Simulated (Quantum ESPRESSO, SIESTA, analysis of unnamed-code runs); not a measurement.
# V_B in BAs (F-43m): how far do the levels depend on the basis? (SIESTA)

Question: at which Fermi levels does V_B in BAs (F-43m) change its charge, and how much of the answer depends on the basis? The model is a cell of 54 host atoms with 1 B taken out.

Method: SIESTA numerical-orbital DFT, PBEsol, DZP basis, PseudoDojo 0.4.1 potentials converted to PSML; charged supercells in a uniform background, point-charge correction with alignment at far sites, in SIESTA 5.4.2.

The experiments to compare with:

For BAs, zinc blende (single crystal grown by chemical vapor transport, 300 K), “Basic Physical Properties of Cubic Boron Arsenide” (2019, arxiv:1911.11281) gives, by UV-visible absorption: band gap (indirect optical gap from absorption edge) 1.82 eV [room-temperature optical absorption edge, not a zero-temperature fundamental gap].

## Step 1: Set-up

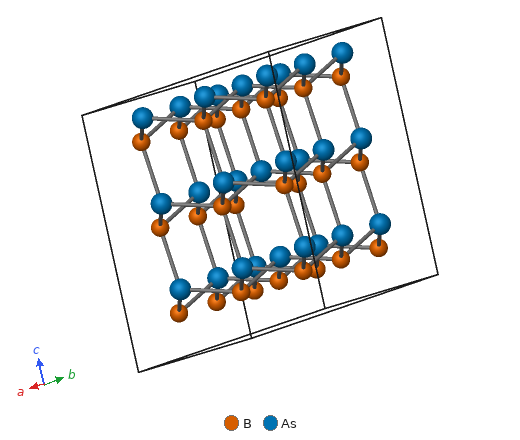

The cell as given, slightly off an axis (boron orange, arsenic blue).

The cell holds 53 atoms: 26 B and 27 As. Its edges and angles: a = 10.225 Å, b = 10.225 Å, c = 10.225 Å, α = 59.9°, β = 59.9°, γ = 59.9°. It derives from BAs (space group F-43m). Nearest the centre at fractional (0.333, 0.667, 0.667): As34 at 2.09 Å, As18 at 2.09 Å, As30 at 2.09 Å, As35 at 2.09 Å, B5 at 3.41 Å, B50 at 3.41 Å, B21 at 3.41 Å, B13 at 3.41 Å.

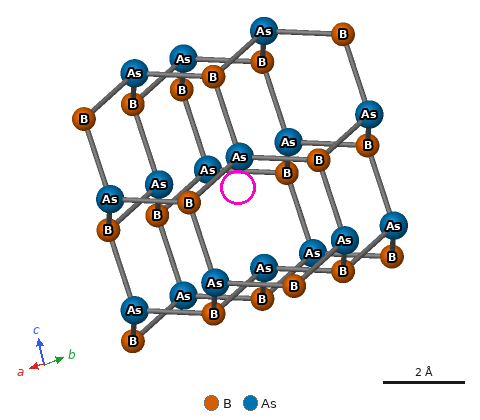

The atoms within 5 Å of the centre. A ring marks the centre wherever it is empty.

Structure file:

```xyz
53
Lattice="0.0066 7.2299 7.2299 7.2299 0.0066 7.2299 7.2299 7.2299 0.0066" Properties=species:S:1:pos:R:3 pbc="T T T"
B     0.0003    0.0003    0.0003
As    1.2053    1.2053    1.2053
B     2.4102    2.4102    0.0025
As    3.6153    3.6153    1.2075
B     4.8202    4.8202    0.0047
As    6.0253    6.0253    1.2098
B     2.4102    0.0025    2.4102
As    3.6153    1.2075    3.6153
B     4.8202    2.4124    2.4124
As    6.0253    3.6175    3.6175
B     7.2301    4.8224    2.4146
As    8.4352    6.0275    3.6197
B     4.8202    0.0047    4.8202
As    6.0253    1.2098    6.0253
B     7.2301    2.4146    4.8224
As    8.4352    3.6197    6.0275
B     9.6401    4.8246    4.8246
As   10.8452    6.0297    6.0297
B     0.0025    2.4102    2.4102
As    1.2075    3.6153    3.6153
B     2.4124    4.8202    2.4124
As    3.6175    6.0253    3.6175
B     4.8224    7.2301    2.4146
As    6.0275    8.4352    3.6197
B     2.4124    2.4124    4.8202
As    3.6175    3.6175    6.0253
B     4.8224    4.8224    4.8224
As    6.0275    6.0275    6.0275
B     7.2324    7.2324    4.8246
As    8.4374    8.4374    6.0297
B     4.8224    2.4146    7.2301
As    6.0275    3.6197    8.4352
B     7.2324    4.8246    7.2324
As    8.4374    6.0297    8.4374
As   10.8474    8.4396    8.4396
B     0.0047    4.8202    4.8202
As    1.2098    6.0253    6.0253
B     2.4146    7.2301    4.8224
As    3.6197    8.4352    6.0275
B     4.8246    9.6401    4.8246
As    6.0297   10.8452    6.0297
B     2.4146    4.8224    7.2301
As    3.6197    6.0275    8.4352
B     4.8246    7.2324    7.2324
As    6.0297    8.4374    8.4374
B     7.2346    9.6423    7.2346
As    8.4396   10.8474    8.4396
B     4.8246    4.8246    9.6401
As    6.0297    6.0297   10.8452
B     7.2346    7.2346    9.6423
As    8.4396    8.4396   10.8474
B     9.6445    9.6445    9.6445
As   10.8496   10.8496   10.8496
```

The host's dielectric constants go in as inputs: 10.03 for the electrons alone, 10.13 with the ions, from a response run on this crystal (DFPT, PBEsol, Quantum ESPRESSO) at that run's own cell.

The cell's shortest repeat is 10.2 Å.

The primitive cell was relaxed at this level beforehand, to 27.96 Å³.

The defect-free supercell was relaxed beforehand, from displaced atoms: they ended at most 0.01 Å from the sites they started about, so the symmetric structure holds.

## Step 2: Band edges

Levels are counted from the valence top, which comes from the unit cell, dense mesh; the energy of the host comes from the defect-free supercell at the defects' own k-points, so that the host's part of the sampling error cancels.

host.fdf reads:

```
SystemName                      BAs
SystemLabel                     host
NumberOfSpecies                 2
NumberOfAtoms                   2
%block ChemicalSpeciesLabel
  1    5 B
  2   33 As
%endblock ChemicalSpeciesLabel
LatticeConstant                 1.0 Ang
%block LatticeVectors
     0.002214000     2.409960000     2.409960000
     2.409960000     0.002214000     2.409960000
     2.409960000     2.409960000     0.002214000
%endblock LatticeVectors
AtomicCoordinatesFormat         Fractional
%block AtomicCoordinatesAndAtomicSpecies
     0.000053296     0.000053296     0.000053296  1
     0.249958214     0.249958214     0.249958214  2
%endblock AtomicCoordinatesAndAtomicSpecies
%block kgrid.MonkhorstPack
   12   0   0  0.00
    0  12   0  0.00
    0   0  12  0.00
%endblock kgrid.MonkhorstPack
XC.Functional                   GGA
XC.Authors                      PBEsol
PAO.BasisSize                   DZP
PAO.EnergyShift                 0.005 Ry
Mesh.Cutoff                     300 Ry
OccupationFunction              FD
ElectronicTemperature           0.01 eV
MaxSCFIterations                150
SCF.MustConverge                true
SCF.Mixer.Method                Pulay
SCF.Mixer.Weight                0.2
SCF.Mixer.History               10
SCF.DM.Tolerance                1.0e-4
SCF.H.Tolerance                 1.0e-3 eV
WriteForces                     true
Charge.Mulliken                 end
```

On the command line:

```bash
OMP_NUM_THREADS=1 siesta host.fdf > host.out
```

What it wrote:

```text
Version         : 5.4.2

                           ***********************
                           *  WELCOME TO SIESTA  *
                           ***********************

[...]
reinit: Reading from file host.fdf

reinit: -----------------------------------------------------------------------
reinit: System Name: BAs
reinit: -----------------------------------------------------------------------
reinit: System Label: host
reinit: -----------------------------------------------------------------------

initatom: Reading input for the pseudopotentials and atomic orbitals ----------
Species number:   1 Atomic number:    5 Label: B
Species number:   2 Atomic number:   33 Label: As

[... pseudopotential checks and orbital generation ...]

prinput: Basis input

PAO.BasisType split

%block ChemicalSpeciesLabel
    1    5 B                       # Species index, atomic number, species label
    2   33 As                      # Species index, atomic number, species label
%endblock ChemicalSpeciesLabel

%block PAO.Basis                 # Define Basis set
# WARNING: This information might be incomplete!
[...]
(Free)E + p*V (eV/cell)    -2961.6884
Target enthalpy (eV/cell)    -2961.6968
[...]
siesta: Final energy (eV):
siesta:  Band Struct. =    -498.104107
siesta:       Kinetic =    2124.318959
siesta:       Hartree =     836.011664
siesta:         Exch. =    -632.961554
siesta:         Corr. =     -39.936062
siesta:   Exch.-corr. =    -672.897616
siesta:  Ion-electron =   -3820.507215
siesta:       Ion-ion =   -1428.622641
siesta:         Total =   -2961.696849
siesta:         Fermi =      -3.681158
[...]
siesta: Stress tensor (static) (eV/Ang**3):
siesta:    -0.000302   -0.000300   -0.000300
siesta:    -0.000300   -0.000302   -0.000300
siesta:    -0.000300   -0.000300   -0.000302
[...]
siesta: Cell volume =         27.955072 Ang**3
[...]
siesta: Pressure (static):
siesta:                Solid            Molecule  Units
siesta:           0.00000329          0.00000303  Ry/Bohr**3
siesta:           0.00030187          0.00027825  eV/Ang**3
siesta:           0.48364792          0.44580177  kBar
[...]
mulliken: Qtot =       18.000

Mulliken Atomic Populations:
Atom #   charge [q] valence [e]  Species
     1    -0.238154    3.238154  B
     2     0.238154   14.761846  As
 Total     0.000000

Job completed
```

The job ended after 24 s (1 MPI rank of Arm Neoverse V2, shared host; peak memory 0.19 GiB).

The gap at this level is 1.38 eV.

Test of the sampling: at one point at (¼, ¼, ¼) the host's energy lies 151 meV an atom above its value on the primitive cell's dense mesh, too far, so all defect runs take a 2×2×2 mesh.

(Part 1 of 3 ends here.)

[Logs are printed without paths, hosts, clocks, repeated set-up lines and the standing remarks that a program may print on its own settings, such as how far it seeks lower states.]

[Hosts, paths, dates, database ids (printed as entryN), source tags and the programs' standing remarks are cut or masked in the printed files.]

[For some hosts the program warned that the k-mesh of the response run may be too coarse for force constants and the static dielectric constant; such warnings are not shown here.]

[Charge tables in the logs are Mulliken or Hirshfeld populations, whose sizes and signs can differ; where basis functions stand at a vacancy, SIESTA counts their charge against the missing atom's valence.]

[In relaxation paths of CP2K, step 0 can be the structure after the first move, since the trajectory file begins there, and the last row can be the final structure solved once more.]

[This study's Quantum ESPRESSO runs used version 7.5.]
